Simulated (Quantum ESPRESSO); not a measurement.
# Band-structure run of MgB2 (part 1 of 2)

- system: MgB2 (P6/mmm, 3 atoms in the cell)
- method: Kohn-Sham DFT of a periodic cell, PBEsol, PseudoDojo 0.4.1 SR PBEsol standard, no spin polarisation (Quantum ESPRESSO 7.5)

The structure derives from an entry of the Crystallography Open Database.

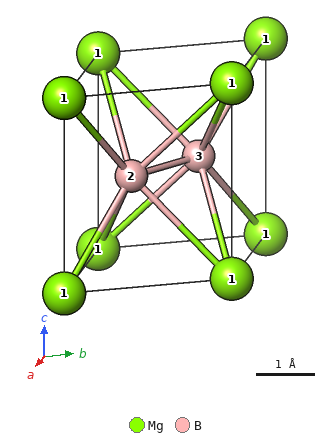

*The structure as given in the input (ball-and-stick view of the cell of the calculation, seen slightly off an axis; atoms are numbered from 1 in the order of the input). An atom can appear more than once, as a periodic image.*

Results in brief:

| quantity | value |
| --- | --- |
| outcome | converged |
| space group (tolerance 0.01 Å) | P6/mmm (191) |
| electrons treated | 16 |
| free energy | −1773.9883 eV |
| Fermi energy | 9.191 eV |
| gap on the k-point mesh | none (metallic) |
| pressure | −2.66 GPa |
| largest force (length of the vector) | under 0.001 eV/Å |
| hardware | 1 thread of AMD EPYC (Zen 3), 24 GiB of memory available, shared host |
| wall time | 32 s |
| peak memory | 0.09 GiB |

Remarks:

Settings chosen away from the usual ones: conv_thr set to 1e-06; diagonalization set to paro.

Input:
```
&CONTROL
  calculation = 'scf'
  prefix = 'pwscf'
  outdir = './tmp'
  pseudo_dir = './pseudo'
  tprnfor = .true.
  tstress = .true.
  disk_io = 'low'
/
&SYSTEM
  space_group = 191
  A = 3.085
  C = 3.523
  nat = 2
  ntyp = 2
  ecutwfc = 84
  nbnd = 14
  occupations = 'smearing'
  smearing = 'mv'
  degauss = 0.00999582
/
&ELECTRONS
  conv_thr = 1d-06
  electron_maxstep = 120
  mixing_beta = 0.5
  diagonalization = 'paro'
/
ATOMIC_SPECIES
Mg    24.3050 Mg.upf
B     10.8100 B.upf
ATOMIC_POSITIONS crystal_sg
Mg     0.0000000000    0.0000000000    0.0000000000
B      0.6666666667    0.3333333333    0.5000000000
K_POINTS automatic
10 10 8 0 0 0
```

File bands.in:
```
&CONTROL
  calculation = 'bands'
  prefix = 'pwscf'
  outdir = './tmp'
  pseudo_dir = './pseudo'
  disk_io = 'low'
  verbosity = 'high'
/
&SYSTEM
  space_group = 191
  A = 3.085
  C = 3.523
  nat = 2
  ntyp = 2
  ecutwfc = 84
  nbnd = 14
  occupations = 'smearing'
  smearing = 'mv'
  degauss = 0.00999582
/
&ELECTRONS
  conv_thr = 1d-08
  electron_maxstep = 120
  mixing_beta = 0.5
  diagonalization = 'paro'
  diago_full_acc = .true.
/
ATOMIC_SPECIES
Mg    24.3050 Mg.upf
B     10.8100 B.upf
ATOMIC_POSITIONS crystal_sg
Mg     0.0000000000    0.0000000000    0.0000000000
B      0.6666666667    0.3333333333    0.5000000000
K_POINTS crystal
60
 0.0000000000  0.0000000000  0.0000000000 1
 0.0714285714  0.0000000000  0.0000000000 1
 0.1428571429  0.0000000000  0.0000000000 1
 0.2142857143  0.0000000000  0.0000000000 1
 0.2857142857  0.0000000000  0.0000000000 1
 0.3571428571  0.0000000000  0.0000000000 1
 0.4285714286  0.0000000000  0.0000000000 1
 0.5000000000  0.0000000000  0.0000000000 1
 0.4583333333  0.0833333333  0.0000000000 1
 0.4166666667  0.1666666667  0.0000000000 1
 0.3750000000  0.2500000000  0.0000000000 1
 0.3333333333  0.3333333333  0.0000000000 1
 0.2916666667  0.2916666667  0.0000000000 1
 0.2500000000  0.2500000000  0.0000000000 1
 0.2083333333  0.2083333333  0.0000000000 1
 0.1666666667  0.1666666667  0.0000000000 1
 0.1250000000  0.1250000000  0.0000000000 1
 0.0833333333  0.0833333333  0.0000000000 1
 0.0416666667  0.0416666667  0.0000000000 1
 0.0000000000  0.0000000000  0.0000000000 1
 0.0000000000  0.0000000000  0.1000000000 1
 0.0000000000  0.0000000000  0.2000000000 1
 0.0000000000  0.0000000000  0.3000000000 1
 0.0000000000  0.0000000000  0.4000000000 1
 0.0000000000  0.0000000000  0.5000000000 1
 0.0714285714  0.0000000000  0.5000000000 1
 0.1428571429  0.0000000000  0.5000000000 1
 0.2142857143  0.0000000000  0.5000000000 1
 0.2857142857  0.0000000000  0.5000000000 1
 0.3571428571  0.0000000000  0.5000000000 1
 0.4285714286  0.0000000000  0.5000000000 1
 0.5000000000  0.0000000000  0.5000000000 1
 0.4583333333  0.0833333333  0.5000000000 1
 0.4166666667  0.1666666667  0.5000000000 1
 0.3750000000  0.2500000000  0.5000000000 1
 0.3333333333  0.3333333333  0.5000000000 1
 0.3000000000  0.3000000000  0.5000000000 1
 0.2666666667  0.2666666667  0.5000000000 1
 0.2333333333  0.2333333333  0.5000000000 1
 0.2000000000  0.2000000000  0.5000000000 1
 0.1666666667  0.1666666667  0.5000000000 1
 0.1333333333  0.1333333333  0.5000000000 1
 0.1000000000  0.1000000000  0.5000000000 1
 0.0666666667  0.0666666667  0.5000000000 1
 0.0333333333  0.0333333333  0.5000000000 1
 0.0000000000  0.0000000000  0.5000000000 1
 0.5000000000  0.0000000000  0.5000000000 1
 0.5000000000  0.0000000000  0.4166666667 1
 0.5000000000  0.0000000000  0.3333333333 1
 0.5000000000  0.0000000000  0.2500000000 1
 0.5000000000  0.0000000000  0.1666666667 1
 0.5000000000  0.0000000000  0.0833333333 1
 0.5000000000  0.0000000000  0.0000000000 1
 0.3333333333  0.3333333333  0.0000000000 1
 0.3333333333  0.3333333333  0.0833333333 1
 0.3333333333  0.3333333333  0.1666666667 1
 0.3333333333  0.3333333333  0.2500000000 1
 0.3333333333  0.3333333333  0.3333333333 1
 0.3333333333  0.3333333333  0.4166666667 1
 0.3333333333  0.3333333333  0.5000000000 1
```

Launch command:
```bash
OMP_NUM_THREADS=1 pw.x -in pw.in > pw.out
OMP_NUM_THREADS=1 pw.x -in bands.in > bands.out
```

Output:
```
This program is part of the open-source Quantum ESPRESSO suite
     for quantum simulation of materials; please cite
         "P. Giannozzi et al., J. Phys.:Condens. Matter 21 395502 (2009);
         "P. Giannozzi et al., J. Phys.:Condens. Matter 29 465901 (2017);
         "P. Giannozzi et al., J. Chem. Phys. 152 154105 (2020);
          URL
     in publications or presentations arising from this work. More details at

     G-vector sticks info
     --------------------
     sticks:   dense  smooth     PW     G-vecs:    dense   smooth      PW
     Sum         769     769    241                20331    20331    3285

     Using Slab Decomposition

     bravais-lattice index     =            4
     lattice parameter (alat)  =       5.8298  a.u.
     unit-cell volume          =     195.9522 (a.u.)^3
     number of atoms/cell      =            3
     number of atomic types    =            2
     number of electrons       =        16.00
     number of Kohn-Sham states=           14
     kinetic-energy cutoff     =      84.0000  Ry
     charge density cutoff     =     336.0000  Ry
     scf convergence threshold =      1.0E-06
     mixing beta               =       0.5000
     number of iterations used =            8  plain     mixing
     Exchange-correlation= PBESOL
                           (   1   4  10   8   0   0   0)

     celldm(1)=   5.829805  celldm(2)=   0.000000  celldm(3)=   1.141977
     celldm(4)=   0.000000  celldm(5)=   0.000000  celldm(6)=   0.000000

     crystal axes: (cart. coord. in units of alat)
               a(1) = (   1.000000   0.000000   0.000000 )
               a(2) = (  -0.500000   0.866025   0.000000 )
               a(3) = (   0.000000   0.000000   1.141977 )

     reciprocal axes: (cart. coord. in units 2 pi/alat)
               b(1) = (  1.000000  0.577350 -0.000000 )
               b(2) = (  0.000000  1.154701  0.000000 )
               b(3) = (  0.000000 -0.000000  0.875674 )

     PseudoPot. # 1 for Mg read from file:
     Mg.upf
     Pseudo is Norm-conserving, Zval = 10.0
     Generated using ONCVPSP code by D. R. Hamann
     Using radial grid of 1510 points,  4 beta functions with:
                l(1) =   0
                l(2) =   0
                l(3) =   1
                l(4) =   1

     PseudoPot. # 2 for B  read from file:
     B.upf
     Pseudo is Norm-conserving + core correction, Zval =  3.0
     Generated using ONCVPSP code by D. R. Hamann
     Using radial grid of 1534 points,  4 beta functions with:
                l(1) =   0
                l(2) =   0
                l(3) =   1
                l(4) =   1

     atomic species   valence    mass     pseudopotential
     Mg               10.00    24.30500     Mg( 1.00)
     B                 3.00    10.81000     B ( 1.00)

     24 Sym. Ops., with inversion, found

   Cartesian axes

     site n.     atom                  positions (alat units)
         1        Mg     tau(   1) = (   0.0000000   0.0000000   0.0000000  )
         2        B      tau(   2) = (   0.5000000   0.2886751   0.5709887  )
         3        B      tau(   3) = (   0.0000000   0.5773503   0.5709887  )

     number of k points=    70  Marzari-Vanderbilt smearing, width (Ry)=  0.0100
                       cart. coord. in units 2pi/alat
        k(    1) = (   0.0000000   0.0000000   0.0000000), wk =   0.0025000
        k(    2) = (   0.0000000   0.0000000   0.1094593), wk =   0.0050000
        k(    3) = (   0.0000000   0.0000000   0.2189185), wk =   0.0050000
        k(    4) = (   0.0000000   0.0000000   0.3283778), wk =   0.0050000
        k(    5) = (   0.0000000   0.0000000  -0.4378371), wk =   0.0025000
        k(    6) = (   0.0000000   0.1154701   0.0000000), wk =   0.0150000
        k(    7) = (   0.0000000   0.1154701   0.1094593), wk =   0.0300000
        k(    8) = (   0.0000000   0.1154701   0.2189185), wk =   0.0300000
        k(    9) = (   0.0000000   0.1154701   0.3283778), wk =   0.0300000
        k(   10) = (   0.0000000   0.1154701  -0.4378371), wk =   0.0150000
        k(   11) = (   0.0000000   0.2309401   0.0000000), wk =   0.0150000
        k(   12) = (   0.0000000   0.2309401   0.1094593), wk =   0.0300000
        k(   13) = (   0.0000000   0.2309401   0.2189185), wk =   0.0300000
        k(   14) = (   0.0000000   0.2309401   0.3283778), wk =   0.0300000
        k(   15) = (   0.0000000   0.2309401  -0.4378371), wk =   0.0150000
        k(   16) = (   0.0000000   0.3464102   0.0000000), wk =   0.0150000
        k(   17) = (   0.0000000   0.3464102   0.1094593), wk =   0.0300000
        k(   18) = (   0.0000000   0.3464102   0.2189185), wk =   0.0300000
        k(   19) = (   0.0000000   0.3464102   0.3283778), wk =   0.0300000
        k(   20) = (   0.0000000   0.3464102  -0.4378371), wk =   0.0150000
        k(   21) = (   0.0000000   0.4618802   0.0000000), wk =   0.0150000
        k(   22) = (   0.0000000   0.4618802   0.1094593), wk =   0.0300000
        k(   23) = (   0.0000000   0.4618802   0.2189185), wk =   0.0300000
        k(   24) = (   0.0000000   0.4618802   0.3283778), wk =   0.0300000
        k(   25) = (   0.0000000   0.4618802  -0.4378371), wk =   0.0150000
        k(   26) = (   0.0000000  -0.5773503   0.0000000), wk =   0.0075000
        k(   27) = (   0.0000000  -0.5773503   0.1094593), wk =   0.0150000
        k(   28) = (   0.0000000  -0.5773503   0.2189185), wk =   0.0150000
        k(   29) = (   0.0000000  -0.5773503   0.3283778), wk =   0.0150000
        k(   30) = (   0.0000000  -0.5773503  -0.4378371), wk =   0.0075000
        k(   31) = (   0.1000000   0.1732051   0.0000000), wk =   0.0150000
        k(   32) = (   0.1000000   0.1732051   0.1094593), wk =   0.0300000
        k(   33) = (   0.1000000   0.1732051   0.2189185), wk =   0.0300000
        k(   34) = (   0.1000000   0.1732051   0.3283778), wk =   0.0300000
        k(   35) = (   0.1000000   0.1732051  -0.4378371), wk =   0.0150000
        k(   36) = (   0.1000000   0.2886751   0.0000000), wk =   0.0300000
        k(   37) = (   0.1000000   0.2886751   0.1094593), wk =   0.0600000
        k(   38) = (   0.1000000   0.2886751   0.2189185), wk =   0.0600000
        k(   39) = (   0.1000000   0.2886751   0.3283778), wk =   0.0600000
        k(   40) = (   0.1000000   0.2886751  -0.4378371), wk =   0.0300000
        k(   41) = (   0.1000000   0.4041452   0.0000000), wk =   0.0300000
        k(   42) = (   0.1000000   0.4041452   0.1094593), wk =   0.0600000
        k(   43) = (   0.1000000   0.4041452   0.2189185), wk =   0.0600000
        k(   44) = (   0.1000000   0.4041452   0.3283778), wk =   0.0600000
        k(   45) = (   0.1000000   0.4041452  -0.4378371), wk =   0.0300000
        k(   46) = (   0.1000000   0.5196152   0.0000000), wk =   0.0300000
        k(   47) = (   0.1000000   0.5196152   0.1094593), wk =   0.0600000
        k(   48) = (   0.1000000   0.5196152   0.2189185), wk =   0.0600000
        k(   49) = (   0.1000000   0.5196152   0.3283778), wk =   0.0600000
        k(   50) = (   0.1000000   0.5196152  -0.4378371), wk =   0.0300000
        k(   51) = (   0.2000000   0.3464102   0.0000000), wk =   0.0150000
        k(   52) = (   0.2000000   0.3464102   0.1094593), wk =   0.0300000
        k(   53) = (   0.2000000   0.3464102   0.2189185), wk =   0.0300000
        k(   54) = (   0.2000000   0.3464102   0.3283778), wk =   0.0300000
        k(   55) = (   0.2000000   0.3464102  -0.4378371), wk =   0.0150000
        k(   56) = (   0.2000000   0.4618802   0.0000000), wk =   0.0300000
        k(   57) = (   0.2000000   0.4618802   0.1094593), wk =   0.0600000
        k(   58) = (   0.2000000   0.4618802   0.2189185), wk =   0.0600000
        k(   59) = (   0.2000000   0.4618802   0.3283778), wk =   0.0600000
        k(   60) = (   0.2000000   0.4618802  -0.4378371), wk =   0.0300000
        k(   61) = (   0.2000000   0.5773503   0.0000000), wk =   0.0150000
        k(   62) = (   0.2000000   0.5773503   0.1094593), wk =   0.0300000
        k(   63) = (   0.2000000   0.5773503   0.2189185), wk =   0.0300000
        k(   64) = (   0.2000000   0.5773503   0.3283778), wk =   0.0300000
        k(   65) = (   0.2000000   0.5773503  -0.4378371), wk =   0.0150000
        k(   66) = (   0.3000000   0.5196152   0.0000000), wk =   0.0150000
        k(   67) = (   0.3000000   0.5196152   0.1094593), wk =   0.0300000
        k(   68) = (   0.3000000   0.5196152   0.2189185), wk =   0.0300000
        k(   69) = (   0.3000000   0.5196152   0.3283778), wk =   0.0300000
        k(   70) = (   0.3000000   0.5196152  -0.4378371), wk =   0.0150000

     Dense  grid:    20331 G-vectors     FFT dimensions: (  36,  36,  40)

     Initial potential from superposition of free atoms

     starting charge      15.9987, renormalised to      16.0000
     Starting wfcs are   13 randomized atomic wfcs +    1 random wfcs

     Self-consistent Calculation

     iteration #  1     ecut=    84.00 Ry     beta= 0.50
     ParO style diagonalization
     ethr =  1.00E-02,  avg # of iterations =  6.4

     total energy              =    -130.33401906 Ry
     estimated scf accuracy    <       0.30238995 Ry

     iteration #  2     ecut=    84.00 Ry     beta= 0.50
     ParO style diagonalization
     ethr =  1.89E-03,  avg # of iterations =  5.2

     total energy              =    -130.38570739 Ry
     estimated scf accuracy    <       0.00306813 Ry

     iteration #  3     ecut=    84.00 Ry     beta= 0.50
     ParO style diagonalization
     ethr =  1.92E-05,  avg # of iterations =  3.4

     total energy              =    -130.38571256 Ry
     estimated scf accuracy    <       0.00065813 Ry

     iteration #  4     ecut=    84.00 Ry     beta= 0.50
     ParO style diagonalization
     ethr =  4.11E-06,  avg # of iterations =  3.5

     total energy              =    -130.38573120 Ry
     estimated scf accuracy    <       0.00000501 Ry

     iteration #  5     ecut=    84.00 Ry     beta= 0.50
     ParO style diagonalization
     ethr =  3.13E-08,  avg # of iterations =  5.3

     End of self-consistent calculation

          k = 0.0000 0.0000 0.0000 (  2581 PWs)   bands (ev):

   -65.7419 -32.7117 -32.7117 -32.6946  -3.2787   6.1878   9.5227   9.5227
    10.7557  15.4215  15.4215  17.2348  19.0615  21.7079

          k = 0.0000 0.0000 0.1095 (  2569 PWs)   bands (ev):

   -65.7419 -32.7116 -32.7116 -32.6957  -3.1433   5.2159   9.5740   9.5740
    12.0432  15.4694  15.4694  17.2084  19.0552  21.8318

          k = 0.0000 0.0000 0.2189 (  2575 PWs)   bands (ev):

   -65.7418 -32.7115 -32.7115 -32.6983  -2.7637   3.5938   9.7027   9.7027
    14.6012  15.5913  15.5913  17.1451  19.0411  22.1707

          k = 0.0000 0.0000 0.3284 (  2558 PWs)   bands (ev):

   -65.7417 -32.7113 -32.7113 -32.7010  -2.2586   2.2448   9.8393   9.8393
    15.7237  15.7237  17.0827  17.4118  19.0283  21.5740

          k = 0.0000 0.0000-0.4378 (  2540 PWs)   bands (ev):

   -65.7417 -32.7112 -32.7112 -32.7021  -1.9771   1.6727   9.8985   9.8985
    15.7821  15.7821  17.0570  19.0234  19.0847  21.1938

          k = 0.0000 0.1155 0.0000 (  2563 PWs)   bands (ev):

   -65.7416 -32.7155 -32.7126 -32.6940  -3.1043   6.3575   8.6645   9.1242
    10.9114  15.2769  16.1706  17.6205  18.4554  22.5681

          k = 0.0000 0.1155 0.1095 (  2562 PWs)   bands (ev):

   -65.7416 -32.7154 -32.7126 -32.6951  -2.9701   5.3906   8.7262   9.1735
    12.1825  15.3517  16.2209  17.2419  18.7094  22.6555

          k = 0.0000 0.1155 0.2189 (  2562 PWs)   bands (ev):

   -65.7415 -32.7152 -32.7124 -32.6977  -2.5943   3.7772   8.8798   9.2972
    14.6346  15.6154  16.3491  16.5978  19.0613  21.9050
```
